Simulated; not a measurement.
# Neighbours in LaRh₂B₂C, shell by shell

LaRh₂B₂C in the tetragonal space group I4/mmm, with a = 3.825 Å and c = 10.195 Å. This is the relaxed structure, by LDA.

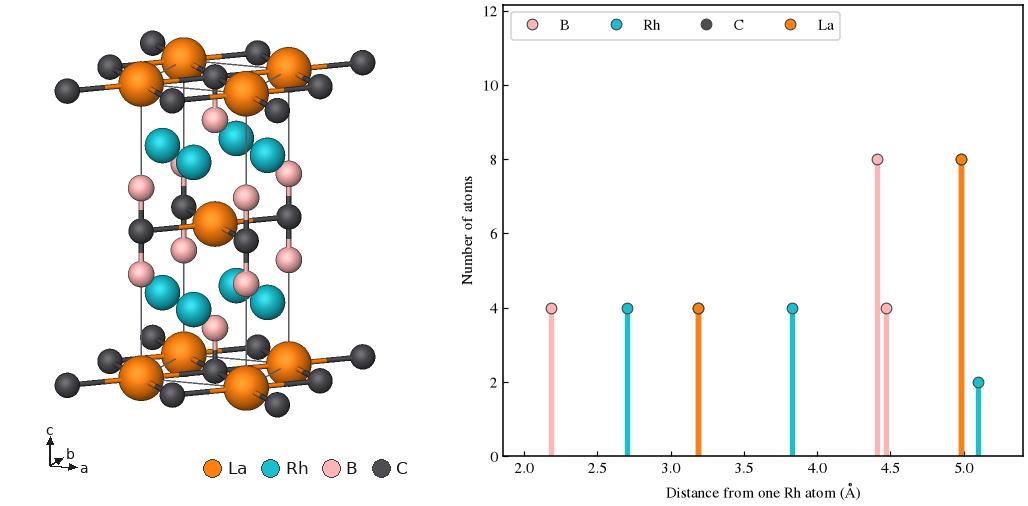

Counting outward from one Rh, the atoms come in shells: 4 B at 2.19 Å, 4 Rh at 2.70 Å, 4 C at 3.19 Å and 4 La at 3.19 Å. These are the distances at which a pair distribution function of the crystal peaks. The nearest other Rh atoms lie 2.70 Å away, 1.24 times as far as the first shell.

| distance (Å) | element | atoms |
| --- | --- | --- |
| 2.185 | B | 4 |
| 2.704 | Rh | 4 |
| 3.186 | C | 4 |
| 3.186 | La | 4 |
| 3.825 | Rh | 4 |
| 4.405 | B | 8 |
| 4.470 | B | 4 |
| 4.978 | C | 8 |
| 4.978 | La | 8 |
| 5.097 | Rh | 2 |

The run says nothing on whether this crystal structure is the stable one.

Cost of the run (cell relaxation, LDA, LaB2Rh2C, 6 atoms, k-mesh 12×12×12, cutoff 420 eV): 62 s of wall time on 4 threads of Arm Neoverse V2, shared host.
